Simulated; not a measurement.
# H_i (6-fold void) (−1) in a 80-atom cell of NaZnF3 (Pnma), part 2 of 2

Aim: the structure, spin and electronic states of H_i (6-fold void) in NaZnF3 (Pnma) with charge −1. The model is a cell of 80 host atoms with 1 H put in.

Plane-wave PAW DFT, PBEsol; relaxation and single points of a defect supercell at fixed charge in a uniform background.

So far: The structure; Geometry, PBEsol.

## 2. Geometry, PBEsol (continued)

Level of this step: plane-wave PAW DFT, PBEsol; relaxation of all atoms of a defect supercell at fixed charge in a uniform background.

Step by step:

```
step  energy less that of the first step (eV)  largest force component (eV/Å)
   1                                   0.0000                          1.5401
   2                                  -1.2280                          1.2408
   3                                  -2.4691                          0.7675
   4                                  -3.0552                          0.5723
   5                                  -3.2753                          0.3358
   6                                  -3.3736                          0.2035
   7                                  -3.4221                          0.1020
   8                                  -3.4545                          0.1105
   9                                  -3.4949                          0.2189
  10                                  -3.5285                          0.1976
  11                                  -3.5271                          0.2537
  12                                  -3.5580                          0.0780
  13                                  -3.5634                          0.0171
  14                                  -3.5634                          0.0171
```

Relaxation step 11 was tried and not accepted.

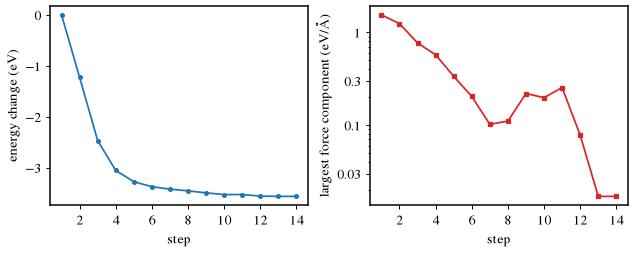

Energy and largest force along the relaxation.

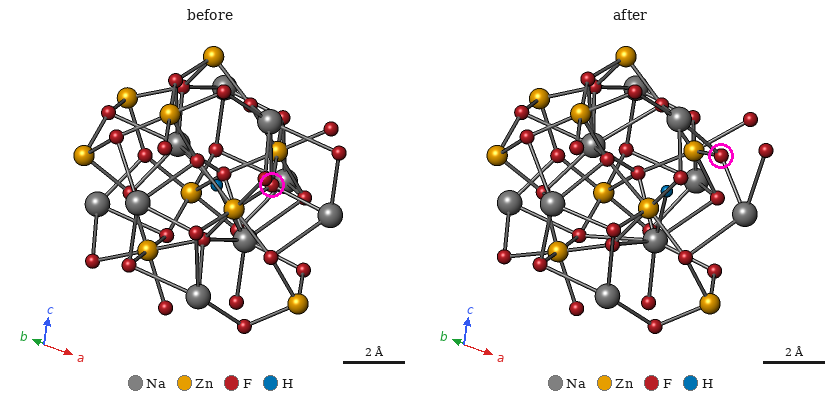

Before and after: the atoms that start within 5 Å of the centre. F50, which moves most, is ringed if it is among them.

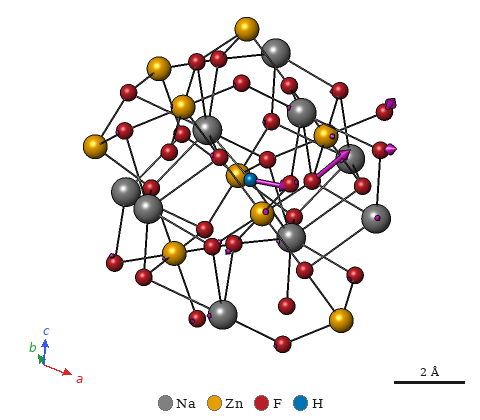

Displacements in the relaxation from the typed sites near the centre, scaled, the mean shift taken out; the longest in the cell stands for 1.54 Å.

The atoms that moved most (Å, from the sites as typed, ahead of the random displacement, the mean shift of all atoms taken out):

| atom | dx | dy | dz | length |
| --- | --- | --- | --- | --- |
| F50 | 0.649 | 1.334 | 0.424 | 1.543 |
| H81 | -0.422 | 0.951 | 0.697 | 1.253 |
| F72 | 0.460 | -0.053 | 0.436 | 0.636 |
| F48 | -0.125 | 0.547 | 0.038 | 0.562 |
| Zn32 | -0.066 | -0.322 | 0.029 | 0.330 |
| F65 | -0.148 | -0.175 | -0.046 | 0.233 |
| F76 | 0.159 | 0.001 | 0.160 | 0.226 |
| Zn21 | 0.085 | -0.082 | 0.155 | 0.195 |

The largest force component ends at 0.0171 eV/Å, within the tolerance of 0.02 eV/Å. The energy fell by 3.56 eV, counted from the randomly displaced start.

Neighbours of H81 at the end:

```
atom  distance (Å)
Zn21         1.611
Zn20         2.121
 F50         2.194
 Na6         2.370
 F74         2.457
 F65         2.545
 F53         2.687
 F37         2.873
Na11         2.916
 F38         2.924
 Na1         2.929
 F56         2.930
```

## 3. Levels and charges at this geometry

This run also reports how far each state near the gap is spread.

Input file qm1.point/input.yaml:

```yaml
crystal:
  checkpoint: "../qm1.relax.run"
  host: checkpoint
total_charge: -1
basis:
  ecutwfc: 420
  xc_grid: 2
hamiltonian:
  xc: pbesol
kpoints:
  mp_grid: { grid: [1, 1, 1] }
scf:
  occupations: { method: fixed }
  max_iter: 100
output:
  forces: true
  eigenvalues: true
  charged_corrections:
    epsilon: 2.34
    static_epsilon: [8.15, 14.76, 7.91]
    defect_position: [0.241095, 0.45083, 0.559345]
  eigenstates: { localisation: true }
  populations: true
  band_densities: [{ bands: [v1, v1] }, { bands: [c1, c1] }]
  write_density: true
  write_potential: true
  volumetric_format: npy
checkpoint:
  read: "../qm1.relax.run"
  write: "../qm1.point.run"
  compress: false
  write_wavefunctions: false
  write_every: 100000
```

On the command line:

```sh
> dft run input.yaml --threads 4 --pin off --max-ram 6594MiB --backend cpu --events-out ev --progress --plain --runs-dir out
```

Numbers of over 12 decimals in the logs are rounded to 6 here.

The log of the run:

```text
[...]
crystal.checkpoint: the structure is that of <dir>, a `relax` run, at its step 14: its result, under pbesol at a charge of -1 e; 81 atoms read, 0 with a starting moment; crystal.structure_sha256 for this input is
[...]
Crystal: 81 atoms, lattice volume = 936.794 Å³
Basis set: ecut = 420 eV, 18313 PW (Γ), exchange–correlation on 150×150×150 points (8 copies of the dense FFT grid, shifted against one another)
Bands: 418, of which v1, the nominal top of the filled ones, is band 337 counted from 1 (336 counted from 0)
Symmetry: 1 space group operations
[...]
k-points: 1
[...]
SCF iter   1: F=—  HF=-114602.529791 eV  |F-HF|=—  |Δ(HF+E_count)|=         —  Δρ=2.47e-6  dr2=5.74e-8  ethr=2.70e-11  ⟨swp⟩=3.0  Hψ=1022  notcnv=0
[...]
SCF iter   2: F=-114602.529791 eV  HF=-114602.529791 eV  |F-HF|=3.96e-9  |Δ(HF+E_count)|=   1.11e-9  Δρ=1.08e-6  dr2=2.01e-8  ethr=8.52e-12  ⟨swp⟩=7.0  Hψ=2307  notcnv=0
SCF 1 converged in 2 iterations: F = -114602.529791 eV  dr2 = 2.01e-8
[...]
SCF converged after 2 iterations
Free energy (F): -114602.529791 eV
[...]
Internal energy: -114602.529791 eV  (E = F + TS)
E sigma→0 (E₀):  -114602.529791 eV
Fermi energy:    4.458104 eV
[...]
--- Forces (eV/Å), atoms counted from 1 ---
  atom   1  Na     0.00157510    -0.00150350     0.00316501
  atom   2  Na     0.00166443    -0.00086027     0.00166452
  [... 3 atoms left out ...]
  atom   6  Na     0.00150822     0.00314879    -0.00292392
  [... 7 atoms left out ...]
  atom  14  Na     0.00143720     0.00247159     0.00141621
  [... 5 atoms left out ...]
  atom  20  Zn    -0.00077160    -0.00417203     0.00017461
  atom  21  Zn     0.01565132     0.00517819     0.01541028
  [... 16 atoms left out ...]
  atom  38  F      0.00208585     0.00123341    -0.00481662
  [... 4 atoms left out ...]
  atom  43  F      0.00164091    -0.00037800    -0.00123285
  [... 9 atoms left out ...]
  atom  53  F     -0.00026623     0.00024279     0.00207764
  [... 11 atoms left out ...]
  atom  65  F     -0.00150413    -0.00808347    -0.00250900
  [... 8 atoms left out ...]
  atom  74  F     -0.00095419    -0.01165827    -0.00258440
  [... 6 atoms left out ...]
  atom  81  H     -0.01707195     0.00159549    -0.01116869
  max |Σ_I F_I| component: 7.11e-5 eV/Å
--- Charged-cell corrections in eV (Makov–Payne, q = -1.000 e, ε = 2.340 of the electrons, [8.150, 14.760, 7.910] with the ions) ---
[...]
E_corr1          = +0.908113  (monopole, q²α_M/2εL)
  F Makov-Payne    = n/a  (the rows are of the electrons' constant alone; dft place-levels tells what screens the charge)
[...]
--- Band table (eV) ---
[...]
--- Löwdin populations: 81 sites ---
  site symbol       q [e]
     0     Na      8.2566
     1     Na      8.2443
  [... 3 atoms left out ...]
     5     Na      8.2657
  [... 7 atoms left out ...]
    13     Na      8.2526
  [... 5 atoms left out ...]
    19     Zn     10.4816
    20     Zn     10.5804
  [... 16 atoms left out ...]
    37      F      7.7090
  [... 4 atoms left out ...]
    42      F      7.7102
  [... 9 atoms left out ...]
    52      F      7.7165
  [... 11 atoms left out ...]
    64      F      7.7213
  [... 8 atoms left out ...]
    73      F      7.7112
  [... 6 atoms left out ...]
    80      H      1.4766
  spilling = 0.004280 (of n_electrons = 674.000000)
--- Band densities, each state counted as filled ---
  window                                       electrons  max residual (eV)  cut levels
  bands: [v1, v1]                               2.000000             2.3e-9           0
  bands: [c1, c1]                               2.000000             3.4e-5           0
```

Wall time 9 s (4 threads of Arm Neoverse V2, shared host); peak memory 1.4 GiB.

States next to the filling edge at the first k-point, on the run's own zero (eigenstates.tsv). The participation number counts the atoms that a state is spread over, of 81; bands count from 0.

| spin | band | energy (eV) | occupation | participation | largest share on | share |
| --- | --- | --- | --- | --- | --- | --- |
| both | 331 | 3.180 | 2.00 | 26.5 | Zn23 | 0.09 |
| both | 332 | 3.265 | 2.00 | 23.9 | Zn24 | 0.06 |
| both | 333 | 3.292 | 2.00 | 26.2 | Zn18 | 0.08 |
| both | 334 | 3.322 | 2.00 | 24.7 | Zn27 | 0.08 |
| both | 335 | 3.352 | 2.00 | 27.7 | Zn23 | 0.08 |
| both | 336 | 4.458 | 2.00 | 5.3 | H81 | 0.38 |
| both | 337 | 7.372 | 0.00 | 68.2 | Zn18 | 0.03 |
| both | 338 | 9.251 | 0.00 | 15.1 | Zn20 | 0.18 |
| both | 339 | 9.689 | 0.00 | 29.1 | Zn24 | 0.08 |
| both | 340 | 9.762 | 0.00 | 20.3 | Zn26 | 0.13 |
| both | 341 | 9.763 | 0.00 | 35.3 | Zn29 | 0.09 |

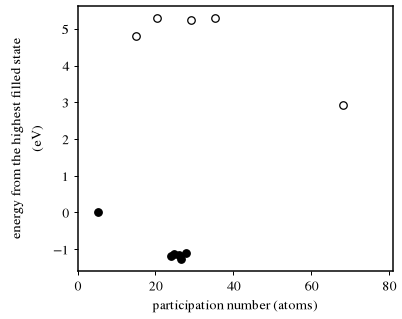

States next to the filling edge at the first k-point: energy against spread. Filled marks are occupied, open marks empty.

Under PBEsol at the zone centre alone, the highest filled state is spread over 5 of 81 atoms, and the lowest empty one, 2.91 eV above it, is spread over 68 of 81 atoms.

Löwdin populations of the atoms near the centre, and their excess over far atoms of the same element, which can also hold differences between inequivalent host sites (the log counts sites from 0):

| atom | distance from the centre (Å) | electrons | excess |
| --- | --- | --- | --- |
| H81 | 1.25 | 1.477 | - |
| Zn21 | 1.87 | 10.580 | 0.118 |
| Na14 | 1.89 | 8.253 | 0.007 |
| F74 | 2.02 | 7.711 | 0.001 |
| F53 | 2.04 | 7.717 | 0.007 |
| F65 | 2.10 | 7.721 | 0.011 |
| Na6 | 2.48 | 8.266 | 0.020 |
| Zn20 | 2.67 | 10.482 | 0.019 |

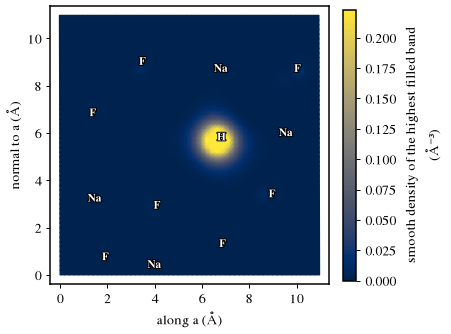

Smooth density of the highest filled band in the ac plane at fractional y = 0.451, through the centre, with atoms of Na and F and H within 0.45 Å of it.

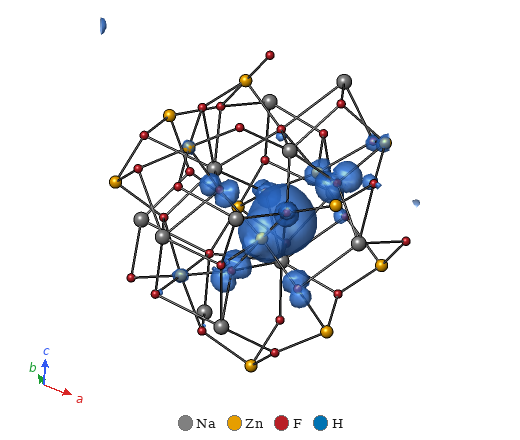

Surface of smooth density of the highest filled band = 0.031 Å⁻³, which holds about 70 % of the integral of its size. Atoms within 5.5 Å of the centre are drawn. H lies hidden behind other atoms in this view.

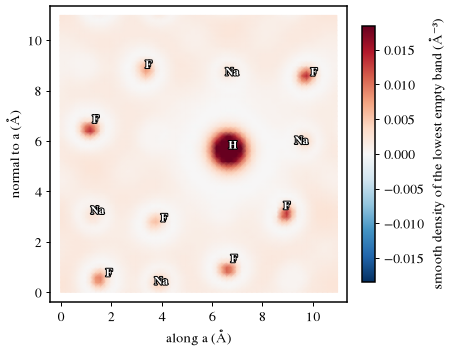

Smooth density of the lowest empty band in the ac plane at fractional y = 0.451, through the centre, with atoms of Na and F and H within 0.45 Å of it.

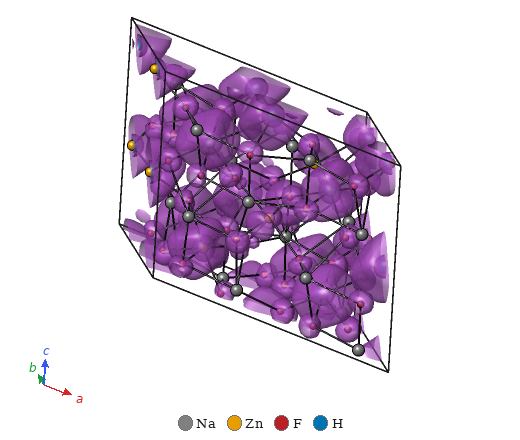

Surfaces of smooth density of the lowest empty band = ±0.0036 Å⁻³, which hold about 50 % of the integral of its size. The two colours are the two signs. H lies hidden behind other atoms in this view.

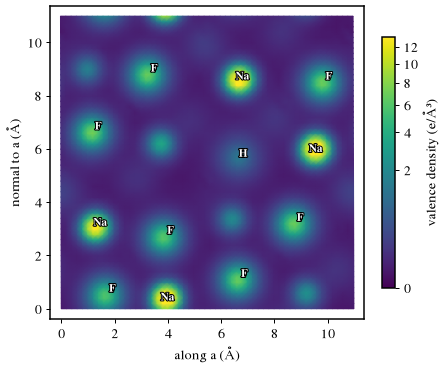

Valence density in the ac plane at fractional y = 0.451, through the centre, with atoms of Na and F and H within 0.45 Å of it. It is the smooth field of the valence electrons, not physical close to the nuclei. The colour scale is stretched toward low values.

## 4. What came out

```yaml
charge: −1
total_moment: none, the run has no spin polarisation
energy_gained_in_the_first_finished_relaxation_of_this_state_as_set_up: 3.56 eV, from the start as set up
largest_displacement_from_the_places_given_at_the_start: 1.54 Å
neighbours_of_h81: Zn 1.61, Zn 2.12, F 2.19, Na 2.37, F 2.46, F 2.55 Å
highest_filled_state_at_the_first_k_point: spread over 5 of 81 atoms
lowest_empty_state_at_the_first_k_point: 2.91 eV above it, spread over 68 of 81 atoms
```

**Reading.** At charge −1 the cell relaxes by 3.56 eV from its start (a figure that depends in part on that start) in its first finished relaxation; after the last one (PBEsol) atoms stand up to 1.54 Å from the places given at the start; at the first k-point the highest filled state is spread over 5 of 81 atoms and the lowest empty one lies 2.91 eV above it. The energy fell by 3.563 eV from the randomly displaced start; against the sites as typed, F50 ends farthest off, by 1.54 Å, once the mean shift is taken out. H81 ends 1.25 Å from where it was put, so the defect's name tells the start alone. Limits: sampling at the zone centre alone can move energies of charged and open-shell states by tenths of an eV or more in cells of this size; PBEsol makes the gap too small and tends to spread out bound carriers.

[Logs are printed without paths, hosts, clocks, repeated set-up lines and the standing remarks that a program may print on its own settings, such as how far it seeks lower states.]

[Hosts, paths, dates, database ids (printed as entryN), source tags and the programs' standing remarks are cut or masked in the printed files.]

[A defect's name tells the site on which it was built; relaxed atoms can leave that site.]

[For some hosts the program warned that the k-mesh of the response run may be too coarse for force constants and the static dielectric constant; such warnings are not shown here.]
